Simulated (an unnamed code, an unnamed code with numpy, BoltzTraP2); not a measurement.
# Carriers in CdS (Greenockite), part 2 of 3

How do electrons and holes move in CdS (Greenockite)? Find the band edges, their curvature and the transport coefficients against doping.

unnamed code; DFT LDA, scalar-relativistic, plane waves, PAW; PAW set soft_1.

So far, gap on the ground-state mesh (eV): step 2 (a first look on a coarse mesh) 0.910; step 3 (relaxing the atoms, k-mesh 9×9×4, smearing width 0.02 eV) 0.916.

The database entry behind the starting cell differs from later determinations by our own check (about 0.35 % long), so it need not match the best structure at ambient conditions.

**5. Curvature at the band edges**

The curvature is taken from levels at small steps around each extremum, in 13 directions and at two step lengths.

The input, input.yaml:

```yaml
crystal:
  lattice:
    - [4.1499997542, 0.0, 0.0]
    - [-2.0749998771, 3.5940052129, 0.0]
    - [0.0, 0.0, 6.737]
  atoms:
    - { symbol: Cd, position: [0.3333333333, 0.6666666667, -0.0010099731] }
    - { symbol: Cd, position: [0.6666666667, 0.3333333333, 0.4989900269] }
    - { symbol: S, position: [0.3333333333, 0.6666666667, 0.3760099731] }
    - { symbol: S, position: [0.6666666667, 0.3333333333, 0.8760099731] }
kpoints:
  mp_grid: { grid: [9, 9, 4] }
hamiltonian:
  xc: lda
  pseudopotentials: { kind: paw, paw: { folder: soft_1 }, xc_functional: pbe }
scf:
  occupations: { method: gaussian, width: 0.01 }
  n_extra_bands: 10
output:
  eigenvalues: true
  eigenstates:
    kpoints:
      - [0.0, 0.0, 0.0]
      - [0.005283944, -0.002641972, 0.0]
      - [0.0, 0.00457603, 0.0]
      - [0.0, 0.0, 0.008577815]
      - [0.003736312, 0.001367585, 0.0]
      - [0.003736312, -0.005103898, 0.0]
      - [0.003736312, -0.001868156, 0.006065431]
      - [0.003736312, -0.001868156, -0.006065431]
      [... 98 more points cut here ...]
checkpoint:
  read: start.run
  write: ck
  compress: false
  write_wavefunctions: false
  write_every: 100000
```

Run with:

```bash
$ dft run input.yaml --threads 4 --pin off --max-ram 9216MiB --backend cpu --events-out ev --progress --plain --runs-dir out
```

Numbers of over 12 decimals in the logs are rounded to 6 here.

The program printed:

```text
[...]
Crystal: 4 atoms, lattice volume = 100.483 Å³
Basis set: ecut = 420 eV, 1973 PW (Γ)
Bands: 36, of which v1, the nominal top of the filled ones, is band 26 counted from 1 (25 counted from 0)
Symmetry: 12 space group operations
[...]
k-points: 36 of 324 (time reversal used)
[...]
SCF iter   3: F=-17977.356345 eV  HF=-17977.356345 eV  |F-HF|=8.66e-10  |Δ(HF+E_count)|=  9.17e-10  Δρ=1.02e-6  dr2=9.77e-10  ethr=6.89e-12  ⟨swp⟩=1.0  Hψ=3363  notcnv=0
SCF 1 converged in 3 iterations: F = -17977.356345 eV  dr2 = 9.77e-10
[...]
SCF converged after 3 iterations
Free energy (F): -17977.356345 eV
[...]
Internal energy: -17977.356345 eV  (E = F + TS)
E sigma→0 (E₀):  -17977.356345 eV
Fermi energy:    6.902747 eV
[...]
--- Band table (eV; the first three rows and the last of 36) ---
  k-point 0: bands = [... 22 lower, 5.6828, 6.4051, 6.4448, 6.4448, 7.3607, 8.9669, 12.7126, 12.7126, ... 6 higher]
  k-point 1: bands = [... 22 lower, 5.7878, 5.7878, 6.3259, 6.3259, 8.3035, 9.0440, 12.5328, 12.7855, ... 6 higher]
  k-point 2: bands = [... 22 lower, 6.0500, 6.0500, 6.0500, 6.0500, 9.0419, 9.0419, 12.3867, 12.3867, ... 6 higher]
  k-point 35: bands = [... 22 lower, 3.9879, 3.9879, 5.3320, 5.3320, 10.6238, 10.6238, 12.3313, 12.3313, ... 6 higher]
```

It took 23 s on 4 threads of Arm Neoverse N1, shared host; peak memory 0.46 GiB.

Numbers from this step:

| Property | Result |
| --- | --- |
| gap | 0.9159 eV |
| least direct gap at the extrema | 0.9159 eV |

Principal masses from central differences at 0.008 and 0.03 1/Å; none where several bands meet, where no mass tensor could be fitted or where the gap at the point is too small for a parabola. Band extrema:

| band | point | k1 | k2 | k3 | valleys in the zone | degeneracy | E - E_VBM (eV) | direct gap there (eV) | m1 (m_e) | m2 (m_e) | m3 (m_e) | DOS mass of one valley (m_e) | conductivity mass (m_e) | non-parabolicity (1/eV) |
| --- | --- | --- | --- | --- | --- | --- | --- | --- | --- | --- | --- | --- | --- | --- |
| conduction | Γ | 0 | 0 | 0 | 1 | 1 | 0.9159 | 0.9159 | 0.0986 | 0.104 | 0.104 | 0.102 | 0.102 | 1.1 |
| valence | Γ | 0 | 0 | 0 | 1 | 2 | 0 | 0.9159 | - | - | - | - | - | - |

Cartesian directions of the cell. Directional masses, by row:

| band | point | branch from the edge | offset from the edge (eV) | m along 100 (m_e) | m along 010 (m_e) | m along 001 (m_e) | m along 110 (m_e) | m along 101 (m_e) | m along 011 (m_e) | m along 111 (m_e) |
| --- | --- | --- | --- | --- | --- | --- | --- | --- | --- | --- |
| conduction | Γ | 1 | 0 | 0.104 | 0.104 | 0.0986 | 0.104 | 0.101 | 0.101 | 0.102 |
| valence | Γ | 1 | 0 | 1.58 | 1.58 | 1.64 | 1.58 | 1.61 | 1.61 | 1.6 |
| valence | Γ | 2 | 0 | 0.105 | 0.105 | 1.64 | 0.105 | 0.202 | 0.203 | 0.156 |
| valence | Γ | 3 | 0.0397 | 0.723 | 0.723 | 0.0959 | 0.722 | 0.174 | 0.174 | 0.241 |

The band alignment (eV, zero at the valence-band maximum):

```
              energy (eV)
conduction Γ         0.92
   valence Γ         0.00
   valence Γ         0.00
   valence Γ        -0.04
```

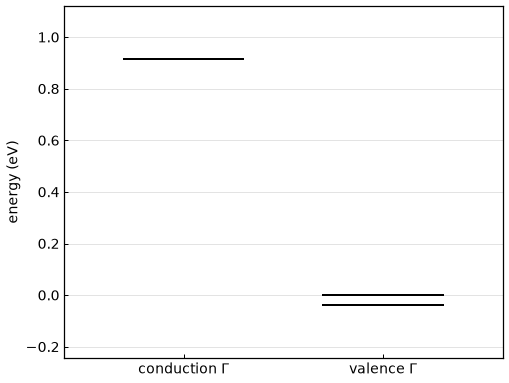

Band alignment.

The refined gap is 0.916 eV, within a few meV of the value on the ground-state mesh.

**6. Boltzmann transport at constant relaxation time**

The bands are interpolated by star functions and summed on a fine mesh. With rigid bands and one relaxation time τ, the Seebeck coefficient is free of τ and the conductivities scale with it.

This step: DFT LDA, scalar-relativistic, plane waves, PAW; PAW set soft_1 (unnamed code with numpy post-processing).

Numbers from this step:

```
hole density-of-states mass at 300 K     : 1.94 m_e, all valleys
electron density-of-states mass at 300 K : 0.11 m_e, all valleys; rough where light
gap used                                 : 0.9159 eV
```

Rigid bands, constant relaxation time; rows that the mesh does not resolve are left out; y agrees with x. Transport, by row, the first 40 of 45 rows:

| T (K) | doping (cm^-3, + holes) | mu - E_VBM (eV) | S x (uV/K) | S z (uV/K) | sigma/tau x (1/(Ω m s)) | sigma/tau z (1/(Ω m s)) | kappa_e/tau x (W/(m K s)) | kappa_e/tau z (W/(m K s)) | S² sigma/tau x (W/(m K² s)) | S² sigma/tau z (W/(m K² s)) | R_H, B along z (cm³/C) | Lorenz number (1e-8 V²/K²) | conductivity mass (m_e) | minority/majority carriers | mean S with tau ~ 1/DOS (uV/K) |
| --- | --- | --- | --- | --- | --- | --- | --- | --- | --- | --- | --- | --- | --- | --- | --- |
| 300 | -1.00e21 | 2.25 | -8.5 | -7.6 | 5.77e19 | 6.12e19 | 4.21e14 | 4.48e14 | 4.19e9 | 3.55e9 | -0.00625 | 2.43 | 0.479 | 1.10e-39 | 3.2 |
| 300 | -3.00e20 | 1.731 | -14 | -13.8 | 2.68e19 | 2.94e19 | 1.96e14 | 2.14e14 | 5.28e9 | 5.62e9 | -0.0209 | 2.43 | 0.305 | 1.90e-30 | 0.1 |
| 300 | -1.00e20 | 1.405 | -21.7 | -22.4 | 1.25e19 | 1.35e19 | 9.07e13 | 9.76e13 | 5.91e9 | 6.79e9 | -0.0625 | 2.41 | 0.219 | 1.70e-24 | -2.3 |
| 300 | -3.00e19 | 1.177 | -40.7 | -40.9 | 4.99e18 | 5.37e18 | 3.54e13 | 3.79e13 | 8.27e9 | 9.00e9 | -0.209 | 2.36 | 0.165 | 3.80e-20 | -20.9 |
| 300 | -1.00e19 | 1.052 | -73.5 | -73.9 | 1.99e18 | 2.12e18 | 1.33e13 | 1.42e13 | 1.08e10 | 1.16e10 | -0.626 | 2.23 | 0.138 | 1.40e-17 | -40.1 |
| 300 | -1.00e18 | 0.9276 | -215.3 | -214.6 | 2.30e17 | 2.47e17 | 1.32e12 | 1.41e12 | 1.07e10 | 1.14e10 | -6.29 | 1.91 | 0.12 | 1.80e-14 | -157 |
| 300 | -1.00e17 | 0.8598 | -405.1 | -405.1 | 2.35e16 | 2.52e16 | 1.30e11 | 1.38e11 | 3.85e9 | 4.13e9 | -63 | 1.84 | 0.117 | 2.40e-12 | -339 |
| 300 | 1.00e17 | 0.1684 | 776 | 798.2 | 2.46e15 | 1.84e15 | 1.43e10 | 1.19e10 | 1.48e9 | 1.17e9 | 87.4 | 1.99 | 1.25 | 2.50e-12 | 723.1 |
| 300 | 1.00e18 | 0.1088 | 577.8 | 599.9 | 2.46e16 | 1.84e16 | 1.43e11 | 1.19e11 | 8.20e9 | 6.61e9 | 8.74 | 1.99 | 1.25 | 2.50e-14 | 524.9 |
| 300 | 3.00e18 | 0.0801 | 483.4 | 505.5 | 7.36e16 | 5.52e16 | 4.28e11 | 3.56e11 | 1.72e10 | 1.41e10 | 2.91 | 2 | 1.25 | 2.80e-15 | 430.7 |
| 300 | 1.00e19 | 0.0481 | 380.7 | 402.9 | 2.45e17 | 1.84e17 | 1.43e12 | 1.19e12 | 3.55e10 | 2.99e10 | 0.874 | 2.01 | 1.25 | 2.40e-16 | 328.5 |
| 300 | 3.00e19 | 0.0172 | 289.1 | 311.2 | 7.29e17 | 5.57e17 | 4.33e12 | 3.60e12 | 6.10e10 | 5.39e10 | 0.292 | 2.03 | 1.26 | 2.40e-17 | 238.3 |
| 300 | 1.00e20 | -0.0224 | 195.6 | 216.3 | 2.37e18 | 1.90e18 | 1.47e13 | 1.23e13 | 9.08e10 | 8.90e10 | 0.0885 | 2.09 | 1.27 | 1.60e-18 | 149.2 |
| 300 | 3.00e20 | -0.0724 | 125.1 | 138.9 | 6.83e18 | 6.06e18 | 4.47e13 | 3.88e13 | 1.07e11 | 1.17e11 | 0.0308 | 2.17 | 1.29 | 7.60e-20 | 88.5 |
| 300 | 1.00e21 | -0.166 | 67.2 | 70 | 2.23e19 | 2.16e19 | 1.52e14 | 1.48e14 | 1.00e11 | 1.06e11 | 0.00973 | 2.27 | 1.28 | 6.10e-22 | 44.1 |
| 600 | -3.00e20 | 1.725 | -27.5 | -27.9 | 2.66e19 | 2.91e19 | 3.86e14 | 4.21e14 | 2.02e10 | 2.27e10 | -0.021 | 2.41 | 0.308 | 2.30e-15 | -0.4 |
| 600 | -1.00e20 | 1.397 | -44.4 | -44.9 | 1.23e19 | 1.33e19 | 1.75e14 | 1.89e14 | 2.43e10 | 2.68e10 | -0.0631 | 2.36 | 0.223 | 3.80e-12 | -7 |
| 600 | -3.00e19 | 1.164 | -79.8 | -80.2 | 4.82e18 | 5.18e18 | 6.43e13 | 6.90e13 | 3.07e10 | 3.33e10 | -0.211 | 2.22 | 0.171 | 1.20e-9 | -40.5 |
| 600 | -1.00e19 | 1.032 | -135.1 | -135.7 | 1.87e18 | 2.00e18 | 2.29e13 | 2.45e13 | 3.41e10 | 3.67e10 | -0.634 | 2.04 | 0.148 | 4.50e-8 | -85 |
| 600 | -3.00e18 | 0.9353 | -218.9 | -219 | 6.04e17 | 6.45e17 | 6.91e12 | 7.44e12 | 2.90e10 | 3.10e10 | -2.12 | 1.91 | 0.137 | 9.70e-7 | -158.9 |
| 600 | -1.00e18 | 0.8675 | -306.8 | -306.8 | 2.06e17 | 2.21e17 | 2.30e12 | 2.47e12 | 1.94e10 | 2.08e10 | -6.36 | 1.86 | 0.133 | 1.10e-5 | -243.1 |
| 600 | -1.00e17 | 0.7434 | -501.6 | -501.6 | 2.09e16 | 2.24e16 | 2.36e11 | 2.53e11 | 5.27e9 | 5.63e9 | -63.5 | 1.88 | 0.132 | 0.0012 | -436.1 |
| 600 | 1.00e17 | 0.3951 | 857.8 | 869.4 | 2.33e15 | 2.05e15 | 8.43e10 | 8.63e10 | 1.71e9 | 1.55e9 | 84.3 | 6.34 | 1.26 | 0.0012 | -10 |
| 600 | 1.00e18 | 0.276 | 680.5 | 696.7 | 2.30e16 | 2.02e16 | 2.73e11 | 2.44e11 | 1.06e10 | 9.81e9 | 9.25 | 1.99 | 1.28 | 1.20e-5 | 612.2 |
| 600 | 3.00e18 | 0.2191 | 586.1 | 602.4 | 6.89e16 | 6.06e16 | 8.04e11 | 7.15e11 | 2.37e10 | 2.20e10 | 3.09 | 1.95 | 1.28 | 1.30e-6 | 531 |
| 600 | 1.00e19 | 0.1562 | 482.8 | 498.9 | 2.30e17 | 2.02e17 | 2.67e12 | 2.38e12 | 5.35e10 | 5.04e10 | 0.927 | 1.95 | 1.28 | 1.20e-7 | 429.3 |
| 600 | 3.00e19 | 0.0978 | 389.2 | 404.9 | 6.87e17 | 6.09e17 | 8.02e12 | 7.16e12 | 1.04e11 | 9.98e10 | 0.31 | 1.95 | 1.28 | 1.30e-8 | 336.5 |
| 600 | 1.00e20 | 0.0301 | 289 | 303.3 | 2.28e18 | 2.05e18 | 2.68e13 | 2.41e13 | 1.90e11 | 1.88e11 | 0.0935 | 1.96 | 1.28 | 1.00e-9 | 238.3 |
| 600 | 3.00e20 | -0.0418 | 203.2 | 214.1 | 6.74e18 | 6.27e18 | 8.09e13 | 7.45e13 | 2.78e11 | 2.87e11 | 0.0316 | 2 | 1.28 | 8.60e-11 | 157.5 |
| 600 | 1.00e21 | -0.1519 | 121.3 | 126.5 | 2.20e19 | 2.16e19 | 2.77e14 | 2.69e14 | 3.24e11 | 3.45e11 | 0.00975 | 2.09 | 1.29 | 3.10e-12 | 85.2 |
| 900 | -3.00e20 | 1.714 | -41.2 | -41.6 | 2.63e19 | 2.88e19 | 5.62e14 | 6.11e14 | 4.47e10 | 4.98e10 | -0.0212 | 2.37 | 0.311 | 3.40e-10 | -1.1 |
| 900 | -1.00e20 | 1.383 | -66.6 | -67.2 | 1.20e19 | 1.30e19 | 2.47e14 | 2.68e14 | 5.33e10 | 5.87e10 | -0.0639 | 2.29 | 0.228 | 7.30e-8 | -15.5 |
| 900 | -3.00e19 | 1.142 | -115.8 | -116.3 | 4.59e18 | 4.93e18 | 8.71e13 | 9.38e13 | 6.16e10 | 6.68e10 | -0.214 | 2.11 | 0.18 | 5.40e-6 | -62.5 |
| 900 | -1.00e19 | 0.9963 | -183.4 | -184 | 1.73e18 | 1.85e18 | 3.05e13 | 3.28e13 | 5.81e10 | 6.27e10 | -0.644 | 1.97 | 0.159 | 1.10e-4 | -124.2 |
| 900 | -3.00e18 | 0.8775 | -274.5 | -275 | 5.49e17 | 5.88e17 | 9.50e12 | 1.02e13 | 4.14e10 | 4.45e10 | -2.15 | 1.92 | 0.151 | 0.0016 | -210.6 |
| 900 | -1.00e18 | 0.7855 | -361.5 | -362.3 | 1.90e17 | 2.03e17 | 3.84e12 | 4.05e12 | 2.48e10 | 2.66e10 | -6.32 | 2.24 | 0.148 | 0.016 | -298.3 |
| 900 | -1.00e17 | 0.6523 | -429.5 | -438.5 | 3.77e16 | 4.01e16 | 4.24e12 | 4.13e12 | 6.96e9 | 7.71e9 | -30.1 | 12.1 | - | 0.47 | -440.9 |
| 900 | 1.00e17 | 0.5944 | -280.9 | -308.9 | 2.13e16 | 2.22e16 | 6.80e12 | 6.66e12 | 1.68e9 | 2.12e9 | -43.6 | 34.8 | - | 0.48 | -501.5 |
| 900 | 1.00e18 | 0.4645 | 557.2 | 544.4 | 2.58e16 | 2.46e16 | 5.76e12 | 6.10e12 | 8.02e9 | 7.30e9 | 1.35 | 25.7 | 1.13 | 0.017 | -530.3 |
| 900 | 3.00e18 | 0.3803 | 620.8 | 628.1 | 6.80e16 | 6.38e16 | 3.18e12 | 3.27e12 | 2.62e10 | 2.52e10 | 2.78 | 5.36 | 1.27 | 0.0019 | -120.4 |

Mean of the diagonal. The Seebeck coefficient by p-type doping:

```csv
p-type doping (cm^-3),300 K (μV/K),600 K (μV/K),900 K (μV/K)
1.0e17,783,862,-290
1.0e18,585,686,553
3.0e18,491,592,623
1.0e19,388,488,542
3.0e19,296,394,450
1.0e20,202,294,348
3.0e20,130,207,257
1.0e21,68.1,123,165
```

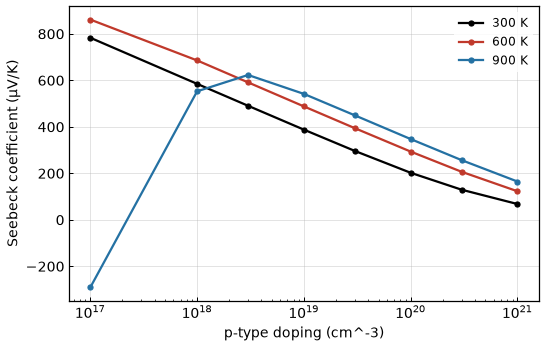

Seebeck coefficient against p-type doping.

The density of states has structure finer than the step of the table below, so its rows give means over 0.25 eV, whole bins alone (the curve runs from -1.5 to 2.4 eV). Peaks (eV: height): -1.120: 6.29.

Table of density of states by energy, zero at the valence-band maximum; means over each step:

| energy (eV) | density of states (states/eV/cell) |
| --- | --- |
| -1.25 | 5.15 |
| -1.00 | 5.38 |
| -0.75 | 3.61 |
| -0.50 | 2.12 |
| -0.25 | 1.22 |
| 0.00 | 0.244 |
| 0.25 | 0 |
| 0.50 | 0 |
| 0.75 | 0 |
| 1.00 | 0.00760 |
| 1.25 | 0.0275 |
| 1.50 | 0.0531 |
| 1.75 | 0.0874 |
| 2.00 | 0.135 |
| 2.25 | 0.200 |

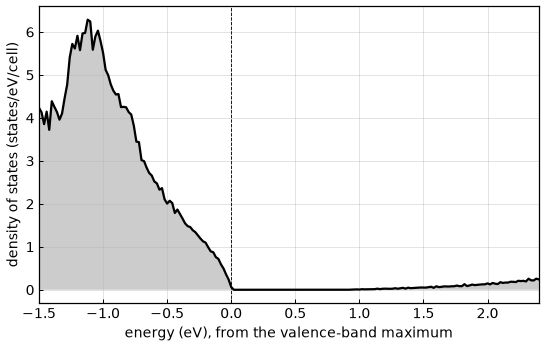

Density of states against energy.

The hot, lightly doped rows show conduction by both carriers. Its onset is set by the gap, which a semilocal level does not get right.

Settings: bands on 18×18×10 points, 1433 star functions (5 a point), sums on 108×108×60; no shift of the gap.

The thermal density-of-states mass of electrons, 0.11 mₑ, agrees with 0.10 mₑ from the curvature and the valley count.

[end of part 2 of 3]

[Launcher and loader lines and one remark on files are left out of these logs.]

[Logs are printed without paths, hosts, clocks, repeated set-up lines and the standing remarks that a program may print on its own settings, such as how far it seeks lower states.]

[Hosts, paths, dates, database ids (printed as entryN), source tags and the programs' standing remarks are cut or masked in the printed files.]
